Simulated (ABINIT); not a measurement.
# Beyond one shot: BaTiO3 (Pm-3m)

Wanted: G0W0 and self-consistent gaps of BaTiO3 (Pm-3m), with the cost of the cycles.

Method: LDA and many-body steps on it, plane waves, in ABINIT 10.8.3.

**Experimental background.**

- Gap 3.2 eV: optical gap from first-derivative diffuse reflectance spectrum; UV-vis diffuse reflectance; powder (“Influence of Rapid Heat Treatment on the Photocatalytic Activity and Stability of Barium Titanates Against a Broad Range of Pollutants”, 2024, pmc:11596716).

- Gap 3.28 eV: optical gap from first-derivative diffuse reflectance spectrum; UV-vis diffuse reflectance; powder (commercial cubic reference powder, crystallite size 31.8 nm) (“Influence of Rapid Heat Treatment on the Photocatalytic Activity and Stability of Barium Titanates Against a Broad Range of Pollutants”, 2024, pmc:11596716).

Report form: the programs' logs are mostly left out.

## 1. The starting structure

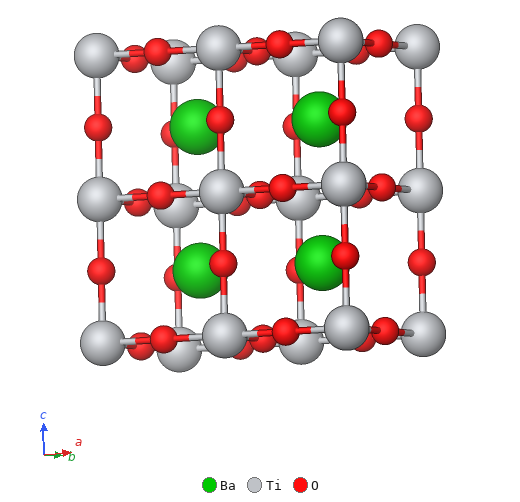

The cell as given, from a free direction (barium green, titanium light grey, oxygen red). 2×1×2 cells are drawn. Some periodic images of atoms are drawn too.

The cell and positions come from the Crystallography Open Database and are kept as given unless a step says otherwise. Spin-orbit coupling is left out unless a step names it.

## 2. Empty states on the mesh, 4×4×4 mesh, 148 bands

This step: ABINIT 10.8.3; DFT, LDA, plane waves, norm-conserving pseudopotentials.

The sums over transitions need many empty states on a uniform mesh; this step solves for them.

The input, run.abi:

```
acell 3*1.0 Angstrom
rprim 
  4.006000000000 0.000000000000 0.000000000000
  0.000000000000 4.006000000000 0.000000000000
  0.000000000000 0.000000000000 4.006000000000
ntypat 3
znucl 56 22 8
natom 5
typat 1 2 3 3 3
xred 
  0.500000000000 0.500000000000 0.500000000000
  0.000000000000 0.000000000000 0.000000000000
  0.500000000000 0.000000000000 0.000000000000
  0.000000000000 0.500000000000 0.000000000000
  0.000000000000 0.000000000000 0.500000000000
pp_dirpath "pseudos"
pseudos "Ba.upf, Ti.upf, O.upf"
ecut 38
ngkpt 4 4 4
nshiftk 1
shiftk 0 0 0
kptopt 1
chksymbreak 0
irdden 1
istwfk *1
nband 148
prtvol 0
optdriver 6
gwr_task "HDIAGO"
paral_kgb 0
occopt 1
indata_prefix "in"
outdata_prefix "out"
tmpdata_prefix "tmp"
```

On the command line:

```console
$ OMP_NUM_THREADS=1 mpirun -n 8 abinit run.abi > log
```

Wall time 2.7 min (8 MPI ranks of Arm Neoverse V1, shared host); peak memory 10 GiB; 21 min of CPU time.

Numbers from this step:

```yaml
gap: 1.712 eV
k_of_the_valence_top: 0.5, 0.5, 0.5
k_of_the_conduction_bottom: 0, 0, 0
least_direct_gap: 1.848 eV
k_points_computed: 10
lowest_point_of_the_top_converged_band_above_the_valence_top: 74.5046 eV
```

On this mesh the gap is 1.712 eV.

The density comes from a self-consistent run that is not shown.

## 3. Screening, 4×4×4 mesh, 140 bands, screening to 130.6 eV

The RPA dielectric matrix is built and inverted for each q.

This step: RPA screening on LDA, plane waves, norm-conserving pseudopotentials.

Changes to run.abi since step 2:

```diff
@@ -23,10 +23,11 @@
 chksymbreak 0
-irdden 1
 istwfk *1
-nband 148
-prtvol 0
-optdriver 6
-gwr_task "HDIAGO"
-paral_kgb 0
 occopt 1
+irdwfk 1
+optdriver 3
+nband 140
+ecuteps 4.8
+inclvkb 2
+awtr 1
+symchi 1
 indata_prefix "in"
```

Elapsed: 54 s, on 8 MPI ranks; peak memory 2.2 GiB.

This step gave:

* ε∞ with local fields, on this mesh, along the program's q direction: 7.125
* the same without local fields: 7.558
* plasma frequency: 29.29 eV
* plane waves in the screening matrix: 203

Local fields lower ε∞ by 6 %. On a Γ-centred mesh this coarse the value itself is usually too large, while a short band sum pulls it down.

## 4. G0W0

The self-energy is evaluated for the states that the input lists, and the levels follow from it, in one-shot runs by the linearised quasiparticle equation.

This step: G0W0 on LDA, plane waves, norm-conserving pseudopotentials.

Changes to run.abi since step 3:

```diff
@@ -26,8 +26,21 @@
 irdwfk 1
-optdriver 3
+optdriver 4
 nband 140
+gwcalctyp 0
+ecutsigx 38
+symsigma 1
+nkptgw 4
+kptgw 
+  0.5000000000 0.5000000000 0.5000000000
+  0.0000000000 0.0000000000 0.0000000000
+  0.5000000000 0.0000000000 0.0000000000
+  0.5000000000 0.5000000000 0.0000000000
+bdgw 
+  18 23
+  18 23
+  19 23
+  18 22
 ecuteps 4.8
-inclvkb 2
-awtr 1
-symchi 1
+irdscr 1
+ppmodel 1
 indata_prefix "in"
```

Elapsed: 17 s, on 8 MPI ranks; peak memory 1.8 GiB; 2.3 min of CPU time.

Numbers from this step:

* G0W0 gap on the mesh: 3.287 eV
* starting gap on the mesh: 1.712 eV
* k of the valence top: 0.5, 0.5, 0.5
* k of the conduction bottom: 0, 0, 0
* Z at the valence top: 0.762
* Z at the conduction bottom: 0.777
* least direct G0W0 gap on the computed points: 3.437 eV

The gap on the mesh goes from 1.71 eV to 3.29 eV, a correction of +1.57 eV.

## 5. evGW0, cycle 1

This step: evGW0 on LDA, plane waves, norm-conserving pseudopotentials.

Changes to run.abi since step 4:

```diff
@@ -28,16 +28,28 @@
 nband 140
-gwcalctyp 0
+gwcalctyp 10
 ecutsigx 38
 symsigma 1
-nkptgw 4
+nkptgw 10
 kptgw 
+  0.0000000000 0.0000000000 0.0000000000
+  0.2500000000 0.0000000000 0.0000000000
+  0.5000000000 0.0000000000 0.0000000000
+  0.2500000000 0.2500000000 0.0000000000
+  0.5000000000 0.2500000000 0.0000000000
+  0.5000000000 0.5000000000 0.0000000000
+  0.2500000000 0.2500000000 0.2500000000
+  0.5000000000 0.2500000000 0.2500000000
+  0.5000000000 0.5000000000 0.2500000000
   0.5000000000 0.5000000000 0.5000000000
-  0.0000000000 0.0000000000 0.0000000000
-  0.5000000000 0.0000000000 0.0000000000
-  0.5000000000 0.5000000000 0.0000000000
 bdgw 
-  18 23
-  18 23
-  19 23
-  18 22
+  12 69
+  12 69
+  12 69
+  12 69
+  12 69
+  12 69
+  12 69
+  12 69
+  12 69
+  12 69
 ecuteps 4.8
```

Run time: 9.4 min. Hardware: 8 MPI ranks; peak memory 8.9 GiB.

This step gave:

```
quasiparticle gap on the mesh                         : 3.743 eV
gap of the density functional on the mesh             : 1.712 eV
k of the valence top                                  : 0.5, 0.5, 0.5
k of the conduction bottom                            : 0, 0, 0
Z at the valence top                                  : 0.762
Z at the conduction bottom                            : 0.777
least direct quasiparticle gap on the computed points : 3.896 eV
```

Against G0W0 in ABINIT (4×4×4 mesh, 140 bands, screening to 130.6 eV, Godby-Needs plasmon pole), the gap moves by +0.456 eV. This first cycle still uses the starting levels; it takes the full correction, at all points of the mesh, and its linearised value is 3.287 eV.

## 6. evGW0, cycle 2

The corrected levels of the last cycle go back in.

Changes to run.abi since step 5:

```diff
@@ -57,2 +57,3 @@
 ppmodel 1
+irdqps 1
 indata_prefix "in"
```

Run time: 9.3 min. Hardware: 8 MPI ranks; peak memory 8.9 GiB.

This step gave:

```
quasiparticle gap on the mesh                         : 3.623 eV
gap of the density functional on the mesh             : 1.712 eV
k of the valence top                                  : 0.5, 0.5, 0.5
k of the conduction bottom                            : 0, 0, 0
least direct quasiparticle gap on the computed points : 3.766 eV
```

Against the cycle before, the gap moves by −0.120 eV.

## 7. evGW0, cycle 3

run.abi is that of step 6.

Run time: 9.4 min. Hardware: 8 MPI ranks; peak memory 8.9 GiB; 75 min of CPU time.

This step gave:

- quasiparticle gap on the mesh: 3.621 eV
- gap of the density functional on the mesh: 1.712 eV
- k of the valence top: 0.5, 0.5, 0.5
- k of the conduction bottom: 0, 0, 0
- least direct quasiparticle gap on the computed points: 3.767 eV

Against the cycle before, the gap moves by −0.002 eV.

## 8. Screening, 4×4×4 mesh, 140 bands, screening to 130.6 eV

This step: RPA screening on LDA, plane waves, norm-conserving pseudopotentials.

The input, run.abi:

```
acell 3*1.0 Angstrom
rprim 
  4.006000000000 0.000000000000 0.000000000000
  0.000000000000 4.006000000000 0.000000000000
  0.000000000000 0.000000000000 4.006000000000
ntypat 3
znucl 56 22 8
natom 5
typat 1 2 3 3 3
xred 
  0.500000000000 0.500000000000 0.500000000000
  0.000000000000 0.000000000000 0.000000000000
  0.500000000000 0.000000000000 0.000000000000
  0.000000000000 0.500000000000 0.000000000000
  0.000000000000 0.000000000000 0.500000000000
pp_dirpath "pseudos"
pseudos "Ba.upf, Ti.upf, O.upf"
ecut 38
ngkpt 4 4 4
nshiftk 1
shiftk 0 0 0
kptopt 1
chksymbreak 0
istwfk *1
occopt 1
irdwfk 1
optdriver 3
nband 140
ecuteps 4.8
inclvkb 2
awtr 1
symchi 1
gwcalctyp 10
mbpt_sciss 2.041 eV
nqptdm 1
qptdm 
  0 0 0
indata_prefix "in"
outdata_prefix "out"
tmpdata_prefix "tmp"
```

It took 15 s on 8 MPI ranks; peak memory 2 GiB.

This step gave:

```
ε∞ with local fields, on this mesh, along the program's q direction : 5.395
the same without local fields                                       : 5.7
plasma frequency                                                    : 29.29 eV
plane waves in the screening matrix                                 : 203
```

This screening uses the functional's bands under a rigid shift, the mean opening of the cycle before.

## 9. Screening, 4×4×4 mesh, 140 bands, screening to 130.6 eV

This step: RPA screening on LDA from quasiparticle energies, plane waves, norm-conserving pseudopotentials.

Changes to run.abi since step 8:

```diff
@@ -32,7 +32,15 @@
 symchi 1
+irdqps 1
 gwcalctyp 10
-mbpt_sciss 2.041 eV
-nqptdm 1
+nqptdm 9
 qptdm 
-  0 0 0
+  0.2500000000 0.0000000000 0.0000000000
+  0.5000000000 0.0000000000 0.0000000000
+  0.2500000000 0.2500000000 0.0000000000
+  0.5000000000 0.2500000000 0.0000000000
+  0.5000000000 0.5000000000 0.0000000000
+  0.2500000000 0.2500000000 0.2500000000
+  0.5000000000 0.2500000000 0.2500000000
+  0.5000000000 0.5000000000 0.2500000000
+  0.5000000000 0.5000000000 0.5000000000
 indata_prefix "in"
```

The input, mrgscr.stdin:

```
2
merged
q0_SCR
out_SCR
1
```

On the command line:

```console
$ OMP_NUM_THREADS=1 mpirun -n 8 abinit run.abi > log; mrgscr < mrgscr.stdin
```

The job ended after 40 s (8 MPI ranks; peak memory 2 GiB).

This step gave:

```yaml
plasma_frequency: 29.29 eV
plane_waves_in_the_screening_matrix: 203
```

This screening reads the quasiparticle levels of the cycle before.

## 10. evGW, cycle 1

This step: evGW on LDA, plane waves, norm-conserving pseudopotentials.

Changes to run.abi since step 9:

```diff
@@ -26,12 +26,10 @@
 irdwfk 1
-optdriver 3
+optdriver 4
 nband 140
-ecuteps 4.8
-inclvkb 2
-awtr 1
-symchi 1
-irdqps 1
 gwcalctyp 10
-nqptdm 9
-qptdm 
+ecutsigx 38
+symsigma 1
+nkptgw 10
+kptgw 
+  0.0000000000 0.0000000000 0.0000000000
   0.2500000000 0.0000000000 0.0000000000
@@ -45,2 +43,17 @@
   0.5000000000 0.5000000000 0.5000000000
+bdgw 
+  12 69
+  12 69
+  12 69
+  12 69
+  12 69
+  12 69
+  12 69
+  12 69
+  12 69
+  12 69
+ecuteps 4.8
+irdscr 1
+ppmodel 1
+irdqps 1
 indata_prefix "in"
```

On the command line:

```console
$ OMP_NUM_THREADS=1 mpirun -n 8 abinit run.abi > log
```

Run time: 9.3 min. Hardware: 8 MPI ranks; peak memory 8.9 GiB.

This step gave:

- quasiparticle gap on the mesh: 4.208 eV
- gap of the density functional on the mesh: 1.712 eV
- k of the valence top: 0.5, 0.5, 0.5
- k of the conduction bottom: 0, 0, 0
- least direct quasiparticle gap on the computed points: 4.33 eV

Against G0W0 in ABINIT (4×4×4 mesh, 140 bands, screening to 130.6 eV, Godby-Needs plasmon pole), the gap moves by +0.921 eV.

## 11. Screening, 4×4×4 mesh, 140 bands, screening to 130.6 eV

This step: RPA screening on LDA, plane waves, norm-conserving pseudopotentials.

The input, run.abi:

```
acell 3*1.0 Angstrom
rprim 
  4.006000000000 0.000000000000 0.000000000000
  0.000000000000 4.006000000000 0.000000000000
  0.000000000000 0.000000000000 4.006000000000
ntypat 3
znucl 56 22 8
natom 5
typat 1 2 3 3 3
xred 
  0.500000000000 0.500000000000 0.500000000000
  0.000000000000 0.000000000000 0.000000000000
  0.500000000000 0.000000000000 0.000000000000
  0.000000000000 0.500000000000 0.000000000000
  0.000000000000 0.000000000000 0.500000000000
pp_dirpath "pseudos"
pseudos "Ba.upf, Ti.upf, O.upf"
ecut 38
ngkpt 4 4 4
nshiftk 1
shiftk 0 0 0
kptopt 1
chksymbreak 0
istwfk *1
occopt 1
irdwfk 1
optdriver 3
nband 140
ecuteps 4.8
inclvkb 2
awtr 1
symchi 1
gwcalctyp 10
mbpt_sciss 2.649 eV
nqptdm 1
qptdm 
  0 0 0
indata_prefix "in"
outdata_prefix "out"
tmpdata_prefix "tmp"
```

It took 15 s on 8 MPI ranks; peak memory 2 GiB.

Numbers from this step:

```yaml
eps_infinity_with_local_fields_on_this_mesh_along_the_program_s_q_direction: 5.084
the_same_without_local_fields: 5.365
plasma_frequency: 29.29 eV
plane_waves_in_the_screening_matrix: 203
```

This screening uses the functional's bands under a rigid shift, the mean opening of the cycle before.

## 12. Screening, 4×4×4 mesh, 140 bands, screening to 130.6 eV

This step: RPA screening on LDA from quasiparticle energies, plane waves, norm-conserving pseudopotentials.

Changes to run.abi since step 11:

```diff
@@ -32,7 +32,15 @@
 symchi 1
+irdqps 1
 gwcalctyp 10
-mbpt_sciss 2.649 eV
-nqptdm 1
+nqptdm 9
 qptdm 
-  0 0 0
+  0.2500000000 0.0000000000 0.0000000000
+  0.5000000000 0.0000000000 0.0000000000
+  0.2500000000 0.2500000000 0.0000000000
+  0.5000000000 0.2500000000 0.0000000000
+  0.5000000000 0.5000000000 0.0000000000
+  0.2500000000 0.2500000000 0.2500000000
+  0.5000000000 0.2500000000 0.2500000000
+  0.5000000000 0.5000000000 0.2500000000
+  0.5000000000 0.5000000000 0.5000000000
 indata_prefix "in"
```

mrgscr.stdin is that of step 9.

On the command line:

```console
$ OMP_NUM_THREADS=1 mpirun -n 8 abinit run.abi > log; mrgscr < mrgscr.stdin
```

It took 39 s on 8 MPI ranks; peak memory 2 GiB.

Numbers from this step:

```
plasma frequency                    : 29.29 eV
plane waves in the screening matrix : 203
```

This screening reads the quasiparticle levels of the cycle before.

## 13. evGW, cycle 2

This step: evGW on LDA, plane waves, norm-conserving pseudopotentials.

Changes to run.abi since step 12:

```diff
@@ -26,12 +26,10 @@
 irdwfk 1
-optdriver 3
+optdriver 4
 nband 140
-ecuteps 4.8
-inclvkb 2
-awtr 1
-symchi 1
-irdqps 1
 gwcalctyp 10
-nqptdm 9
-qptdm 
+ecutsigx 38
+symsigma 1
+nkptgw 10
+kptgw 
+  0.0000000000 0.0000000000 0.0000000000
   0.2500000000 0.0000000000 0.0000000000
@@ -45,2 +43,17 @@
   0.5000000000 0.5000000000 0.5000000000
+bdgw 
+  12 69
+  12 69
+  12 69
+  12 69
+  12 69
+  12 69
+  12 69
+  12 69
+  12 69
+  12 69
+ecuteps 4.8
+irdscr 1
+ppmodel 1
+irdqps 1
 indata_prefix "in"
```

On the command line:

```console
$ OMP_NUM_THREADS=1 mpirun -n 8 abinit run.abi > log
```

Elapsed: 9.3 min, on 8 MPI ranks; peak memory 8.9 GiB; 75 min of CPU time.

Numbers from this step:

```yaml
quasiparticle_gap_on_the_mesh: 4.315 eV
gap_of_the_density_functional_on_the_mesh: 1.712 eV
k_of_the_valence_top: 0.5, 0.5, 0.5
k_of_the_conduction_bottom: 0, 0, 0
least_direct_quasiparticle_gap_on_the_computed_points: 4.434 eV
```

Against the cycle before, the gap moves by +0.107 eV.

## 14. Screening, 4×4×4 mesh, 140 bands, screening to 130.6 eV

This step: RPA screening on LDA, plane waves, norm-conserving pseudopotentials.

The input, run.abi:

```
acell 3*1.0 Angstrom
rprim 
  4.006000000000 0.000000000000 0.000000000000
  0.000000000000 4.006000000000 0.000000000000
  0.000000000000 0.000000000000 4.006000000000
ntypat 3
znucl 56 22 8
natom 5
typat 1 2 3 3 3
xred 
  0.500000000000 0.500000000000 0.500000000000
  0.000000000000 0.000000000000 0.000000000000
  0.500000000000 0.000000000000 0.000000000000
  0.000000000000 0.500000000000 0.000000000000
  0.000000000000 0.000000000000 0.500000000000
pp_dirpath "pseudos"
pseudos "Ba.upf, Ti.upf, O.upf"
ecut 38
ngkpt 4 4 4
nshiftk 1
shiftk 0 0 0
kptopt 1
chksymbreak 0
istwfk *1
occopt 1
irdwfk 1
optdriver 3
nband 140
ecuteps 4.8
inclvkb 2
awtr 1
symchi 1
gwcalctyp 10
mbpt_sciss 2.759 eV
nqptdm 1
qptdm 
  0 0 0
indata_prefix "in"
outdata_prefix "out"
tmpdata_prefix "tmp"
```

Run time: 15 s. Hardware: 8 MPI ranks; peak memory 2 GiB.

Numbers from this step:

```
ε∞ with local fields, on this mesh, along the program's q direction : 5.033
the same without local fields                                       : 5.311
plasma frequency                                                    : 29.29 eV
plane waves in the screening matrix                                 : 203
```

This screening uses the functional's bands under a rigid shift, the mean opening of the cycle before.

## 15. Screening, 4×4×4 mesh, 140 bands, screening to 130.6 eV

This step: RPA screening on LDA from quasiparticle energies, plane waves, norm-conserving pseudopotentials.

Changes to run.abi since step 14:

```diff
@@ -32,7 +32,15 @@
 symchi 1
+irdqps 1
 gwcalctyp 10
-mbpt_sciss 2.759 eV
-nqptdm 1
+nqptdm 9
 qptdm 
-  0 0 0
+  0.2500000000 0.0000000000 0.0000000000
+  0.5000000000 0.0000000000 0.0000000000
+  0.2500000000 0.2500000000 0.0000000000
+  0.5000000000 0.2500000000 0.0000000000
+  0.5000000000 0.5000000000 0.0000000000
+  0.2500000000 0.2500000000 0.2500000000
+  0.5000000000 0.2500000000 0.2500000000
+  0.5000000000 0.5000000000 0.2500000000
+  0.5000000000 0.5000000000 0.5000000000
 indata_prefix "in"
```

mrgscr.stdin is that of step 12.

On the command line:

```console
$ OMP_NUM_THREADS=1 mpirun -n 8 abinit run.abi > log; mrgscr < mrgscr.stdin
```

Elapsed: 40 s, on 8 MPI ranks; peak memory 2 GiB.

Numbers from this step:

```
plasma frequency                    : 29.29 eV
plane waves in the screening matrix : 203
```

This screening reads the quasiparticle levels of the cycle before.

## 16. evGW, cycle 3

This step: evGW on LDA, plane waves, norm-conserving pseudopotentials.

Changes to run.abi since step 15:

```diff
@@ -26,12 +26,10 @@
 irdwfk 1
-optdriver 3
+optdriver 4
 nband 140
-ecuteps 4.8
-inclvkb 2
-awtr 1
-symchi 1
-irdqps 1
 gwcalctyp 10
-nqptdm 9
-qptdm 
+ecutsigx 38
+symsigma 1
+nkptgw 10
+kptgw 
+  0.0000000000 0.0000000000 0.0000000000
   0.2500000000 0.0000000000 0.0000000000
@@ -45,2 +43,17 @@
   0.5000000000 0.5000000000 0.5000000000
+bdgw 
+  12 69
+  12 69
+  12 69
+  12 69
+  12 69
+  12 69
+  12 69
+  12 69
+  12 69
+  12 69
+ecuteps 4.8
+irdscr 1
+ppmodel 1
+irdqps 1
 indata_prefix "in"
```

On the command line:

```console
$ OMP_NUM_THREADS=1 mpirun -n 8 abinit run.abi > log
```

It took 9.4 min on 8 MPI ranks; peak memory 8.9 GiB; 75 min of CPU time.

This step gave:

```yaml
quasiparticle_gap_on_the_mesh: 4.335 eV
gap_of_the_density_functional_on_the_mesh: 1.712 eV
k_of_the_valence_top: 0.5, 0.5, 0.5
k_of_the_conduction_bottom: 0, 0, 0
least_direct_quasiparticle_gap_on_the_computed_points: 4.454 eV
```

Against the cycle before, the gap moves by +0.020 eV.

## 17. Screening, 4×4×4 mesh, 140 bands, screening to 130.6 eV

This step: RPA screening on LDA, plane waves, norm-conserving pseudopotentials.

The input, run.abi:

```
acell 3*1.0 Angstrom
rprim 
  4.006000000000 0.000000000000 0.000000000000
  0.000000000000 4.006000000000 0.000000000000
  0.000000000000 0.000000000000 4.006000000000
ntypat 3
znucl 56 22 8
natom 5
typat 1 2 3 3 3
xred 
  0.500000000000 0.500000000000 0.500000000000
  0.000000000000 0.000000000000 0.000000000000
  0.500000000000 0.000000000000 0.000000000000
  0.000000000000 0.500000000000 0.000000000000
  0.000000000000 0.000000000000 0.500000000000
pp_dirpath "pseudos"
pseudos "Ba.upf, Ti.upf, O.upf"
ecut 38
ngkpt 4 4 4
nshiftk 1
shiftk 0 0 0
kptopt 1
chksymbreak 0
istwfk *1
occopt 1
irdwfk 1
optdriver 3
nband 140
ecuteps 4.8
inclvkb 2
awtr 1
symchi 1
gwcalctyp 10
mbpt_sciss 2.780 eV
nqptdm 1
qptdm 
  0 0 0
indata_prefix "in"
outdata_prefix "out"
tmpdata_prefix "tmp"
```

It took 15 s on 8 MPI ranks; peak memory 2 GiB.

Numbers from this step:

- ε∞ with local fields, on this mesh, along the program's q direction: 5.024
- the same without local fields: 5.301
- plasma frequency: 29.29 eV
- plane waves in the screening matrix: 203

This screening uses the functional's bands under a rigid shift, the mean opening of the cycle before.

[end of part 1 of 2]

[Paths, hosts, dates, memory and timing lines, banners, echoed tables and standing remarks are left out of the program output.]

[Logs are printed without paths, hosts, clocks, repeated set-up lines and the standing remarks that a program may print on its own settings, such as how far it seeks lower states.]

[Runs of the session that timed out or met a known fault of the program may be left out.]

[Hosts, paths, dates, database ids (printed as entryN), source tags and the programs' standing remarks are cut or masked in the printed files.]

[G0W0 gaps are taken among the corrected bands and points alone; a level outside them can change the order at an edge.]

[Where the unnamed code stands beside ABINIT at settings called matched, ABINIT's density can come from a denser mesh and the files from another edition; pairs whose starting gaps differed by over 0.03 eV were left out, so agreement reads better than it is.]
